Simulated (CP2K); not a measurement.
**C4H7NO (SMILES CC1=NCCO1): a chain of runs**

We compute a structure relaxation (MNDO), then vibrational wavenumbers, then a saddle-point search of C4H7NO. 

The results are computed with CP2K 2026.2.

**Measured values to compare with.**

From CRC Handbook of Chemistry and Physics, for the gas at 298.15 K: heat of formation -31.2 kcal/mol.

How close the calculation comes is told below.

## 1. Starting point

C4H7NO has 13 atoms, charge 0, and is taken as a singlet. SMILES: `CC1=NCCO1`. All atoms were displaced at random from a relaxed shape. The run starts from this shape.

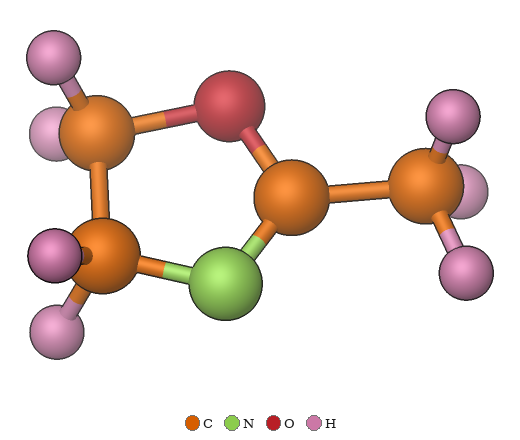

The structure, seen from a chosen angle (carbon orange, nitrogen green, oxygen red, hydrogen pink).

## 2. A geometry optimisation at MNDO (run 1)

File molecule.inp:

```
&GLOBAL
 PROJECT_NAME molecule
 RUN_TYPE GEO_OPT
 PRINT_LEVEL LOW
&END
&FORCE_EVAL
 METHOD QS
 &DFT
  &QS
   METHOD MNDO
   EPS_DEFAULT 1.0E-10
   &SE
    &COULOMB
     CUTOFF [angstrom] 50
     RC_RANGE [angstrom] 0
    &END
    &EXCHANGE
     CUTOFF [angstrom] 50
     RC_RANGE [angstrom] 0
    &END
   &END
  &END
  &POISSON
   PERIODIC NONE
   POISSON_SOLVER ANALYTIC
  &END
  &SCF
   SCF_GUESS ATOMIC
   EPS_SCF 1.0E-07
   MAX_SCF 100
   ADDED_MOS 2
   &DIAGONALIZATION
    ALGORITHM STANDARD
   &END
   &MIXING
    METHOD DIRECT_P_MIXING
    ALPHA 0.4
   &END
  &END
  &PRINT
   &MOMENTS
    PERIODIC F
    REFERENCE COM
    MAX_MOMENT 1
   &END
   &MULLIKEN OFF
   &END
   &HIRSHFELD OFF
   &END
  &END
 &END
 &SUBSYS
  &CELL
   ABC 16.6 15.9 16.5
   PERIODIC NONE
  &END
  &COORD
   C      6.903084     7.139880     9.468591
   C      7.873380     7.564360     8.459769
   N      8.812776     6.923306     7.906791
   C      9.488545     7.729108     7.018950
   C      8.848663     9.091882     7.107750
   O      7.809206     8.856240     8.134478
   H      7.087856     5.982430     9.630920
   H      5.987645     7.156240     9.068348
   H      7.084467     7.642080    10.481626
   H     10.612356     7.801540     7.367016
   H      9.480345     7.323151     6.018374
   H      8.383570     9.477530     6.206160
   H      9.490402     9.917570     7.521514
  &END
 &END
&END
&MOTION
 &GEO_OPT
  OPTIMIZER BFGS
  MAX_ITER 100
  MAX_FORCE 1.0E-04
  RMS_FORCE 6.7E-05
 &END
 &PRINT
  &TRAJECTORY
   &EACH
    GEO_OPT 1
   &END
  &END
  &FORCES ON
   &EACH
    GEO_OPT 1
   &END
  &END
  &RESTART OFF
  &END
  &RESTART_HISTORY OFF
  &END
 &END
&END
```

Run with:

```sh
$ OMP_NUM_THREADS=1 cp2k.psmp molecule.inp > molecule.out
```

The program printed, shortened:

```text
CP2K| version string:                                       CP2K version 2026.2
[...]
 GLOBAL| Method name                                                        CP2K
[...]
 GLOBAL| Run type                                                        GEO_OPT
[...]
                             - Atoms:                                         13
[...]
                             - Spherical basis functions:                     31
[...]
 Number of electrons:                                                         34
[...]
     1 P_Mix/Diag. 0.40E+00    0.0     0.85023025       -31.3444709574 -3.13E+01
[...]
  *** SCF run converged in    18 steps ***
[...]
 ENERGY| Total FORCE_EVAL ( QS ) energy [hartree]            -41.866369932995283
[...]
 OPT| Step number                                                              0
[...]
 OPT| Total energy [hartree]                                      -41.8663699330
[...]
 OPT| Step number                                                             11
[...]
 OPT| Total energy [hartree]                                      -41.9105093879
[...]
 OPT| Step number                                                             12
[...]
 OPT| Total energy [hartree]                                      -41.9105097255
[...]
 ***                    GEOMETRY OPTIMIZATION COMPLETED                      ***
[...]
    10 DIIS/Diag.  0.42E-07    0.0     0.00000006       -41.9105097255 -1.42E-13
  *** SCF run converged in    10 steps ***
  Core-core repulsion energy [eV]:                           3067.78877160031288
  Core Hamiltonian energy [eV]:                             -1792.61778436916256
  Two-electron integral energy [eV]:                        -4831.22790999097015
  Electronic energy [eV]:                                   -4208.23173936464718
  Total energy [eV]:                                        -1140.44296776433475
  Atomic reference energy [eV]:                              1138.72138827643971
  Heat of formation [kcal/mol]:                               -39.70056927248952
[...]
 SE_DIPOLE| Moment [Debye]          0.16616703      -1.01443474       0.20396949
 SE_DIPOLE| Derivative [a.u.]       0.00000000       0.00000000       0.00000000
 ENERGY| Total FORCE_EVAL ( QS ) energy [hartree]            -41.910509725493327
[...]
```

Run time: 2.1 s. Hardware: 1 thread of Intel Xeon Platinum 8488C (Sapphire Rapids), shared host; peak memory 0.19 GiB.

Steps, from the record of the run:

```csv
step,energy from the first frame kept (eV),largest force (eV/Å)
1,0.0000,2.0562
2,-0.0648,2.0654
3,-0.1916,0.3881
4,-0.1977,0.1675
5,-0.1997,0.0828
6,-0.2005,0.0472
7,-0.2010,0.0235
8,-0.2013,0.0314
9,-0.2013,0.0261
10,-0.2014,0.0088
11,-0.2014,0.0067
12,-0.2014,0.0058
13,-0.2014,0.0058
```

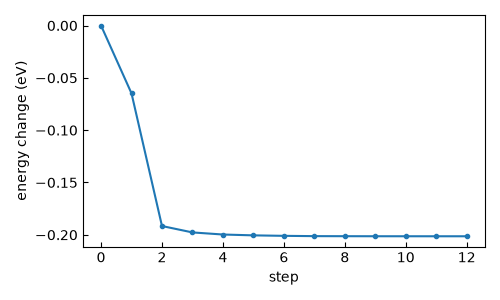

Energy along the run.

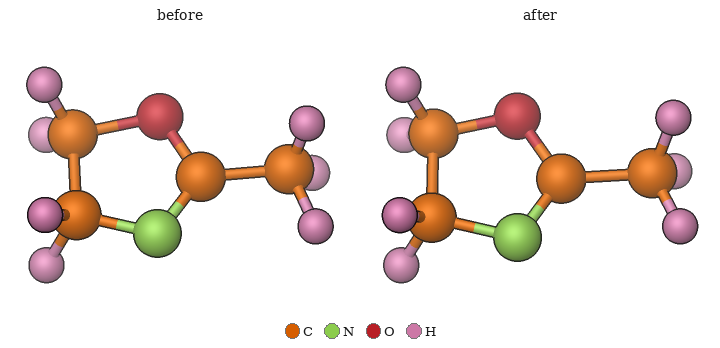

Before and after, at one scale.

After the run. Bond lengths: C1–C2 1.503 Å, C2–N3 1.310 Å, N3–C4 1.467 Å, C4–C5 1.562 Å, C2–O6 1.374 Å, C5–O6 1.419 Å, C1–H7 1.108 Å, C1–H8 1.110 Å, C1–H9 1.110 Å, C4–H10 1.113 Å, C4–H11 1.113 Å, C5–H12 1.116 Å, C5–H13 1.116 Å. Some angles: C1–C2–N3 127.0°, C1–C2–O6 118.4°, N3–C2–O6 114.5°, C2–N3–C4 108.6°, N3–C4–C5 103.8°, C4–C5–O6 104.1°, C2–O6–C5 109.0°, C2–C1–H7 111.0°, C2–C1–H8 110.7°, C2–C1–H9 110.5°.

## 3. Vibrational wavenumbers at MNDO (run 2)

File qs.inp:

```
&GLOBAL
  PROJECT_NAME qs
  RUN_TYPE VIBRATIONAL_ANALYSIS
  PRINT_LEVEL LOW
&END GLOBAL

&FORCE_EVAL
  METHOD Quickstep
  &DFT
    CHARGE 0
    MULTIPLICITY 1
    &QS
      METHOD MNDO
      EPS_DEFAULT 1.0E-10
      &SE
        &COULOMB
          CUTOFF [angstrom] 50
          RC_RANGE [angstrom] 0
        &END COULOMB
        &EXCHANGE
          CUTOFF [angstrom] 50
          RC_RANGE [angstrom] 0
        &END EXCHANGE
      &END SE
    &END QS
    &POISSON
      PERIODIC NONE
      POISSON_SOLVER ANALYTIC
    &END POISSON
    &SCF
      SCF_GUESS ATOMIC
      EPS_SCF 1.0E-08
      MAX_SCF 100
      ADDED_MOS 2
      &DIAGONALIZATION
        ALGORITHM STANDARD
      &END DIAGONALIZATION
      &MIXING
        METHOD DIRECT_P_MIXING
        ALPHA 0.4
      &END MIXING
    &END SCF
    &PRINT
      &MOMENTS
        PERIODIC F
        REFERENCE COM
        MAX_MOMENT 1
      &END MOMENTS
      &MULLIKEN OFF
      &END MULLIKEN
      &HIRSHFELD OFF
      &END HIRSHFELD
    &END PRINT
  &END DFT
  &SUBSYS
    ! vacuum box
    &CELL
      ABC [angstrom] 16.8 16 16.5
      PERIODIC NONE
    &END CELL
    &COORD
      C      7.046380     7.101197     9.545624
      C      8.036608     7.597884     8.529565
      N      8.991168     6.908949     7.955846
      C      9.718058     7.792412     7.037011
      C      8.985528     9.164625     7.182150
      O      7.966153     8.913043     8.136380
      H      7.194185     6.022025     9.750603
      H      6.007737     7.244049     9.182200
      H      7.160891     7.652907    10.501636
      H     10.792262     7.851302     7.322732
      H      9.675780     7.394655     5.998365
      H      8.527532     9.516785     6.227506
      H      9.653790     9.977975     7.552061
    &END COORD
  &END SUBSYS
&END FORCE_EVAL

! normal modes by finite differences
&VIBRATIONAL_ANALYSIS
  DX 0.01
  INTENSITIES T
  NPROC_REP 1
  ! extra output
  &PRINT
    &PROGRAM_RUN_INFO ON
    &END PROGRAM_RUN_INFO
  &END PRINT
&END VIBRATIONAL_ANALYSIS
```

Run with:

```sh
$ OMP_NUM_THREADS=1 cp2k.psmp -i qs.inp > qs.out 2>&1
```

The program printed, shortened:

```text
CP2K| version string:                                       CP2K version 2026.2
[...]
 GLOBAL| Method name                                                        CP2K
[...]
 GLOBAL| Run type                                           VIBRATIONAL_ANALYSIS
[...]
                             - Atoms:                                         13
[...]
                             - Spherical basis functions:                     31
[...]
  Dipole moment [Debye]
    X=   -0.00325841 Y=    0.01621651 Z=   -0.00111007     Total=     0.01657783
 VIB| REPLICA Nr.    1- Energy and Forces for particle:    6  coordinate: Z - DZ
[...]
 VIB|Frequency (cm^-1)  5.6333686468E+01    2.0113705892E+02    2.6025163991E+02
 VIB|IR int (KM/Mole)   5.3112811376E-04    6.9425704465E+00    3.9161788888E+00
[...]
 VIB|Frequency (cm^-1)  3.2411869248E+03    3.2687534389E+03    3.2755788632E+03
 VIB|IR int (KM/Mole)   1.1375264990E+01    4.7260449542E+00    2.7299897247E+00
[...]
 VIB|Frequency (cm^-1)  3.2849584040E+03    3.3004627476E+03    3.3454795161E+03
 VIB|IR int (KM/Mole)   2.8748712479E+00    1.4304383080E+00    1.5082542979E+00
[...]
```

Run time: 4.2 s. Hardware: 1 thread of Intel Xeon Platinum 8488C (Sapphire Rapids), shared host; peak memory 0.19 GiB.

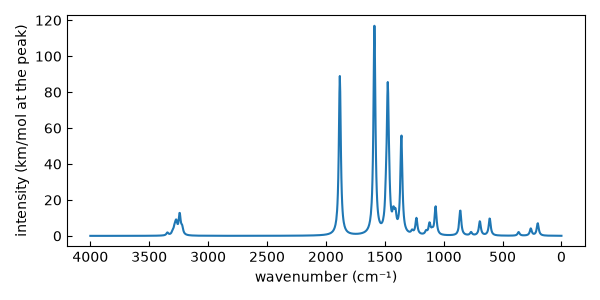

Harmonic infrared spectrum, unscaled, lines broadened by 10 cm⁻¹.

[end of part 1 of 2]
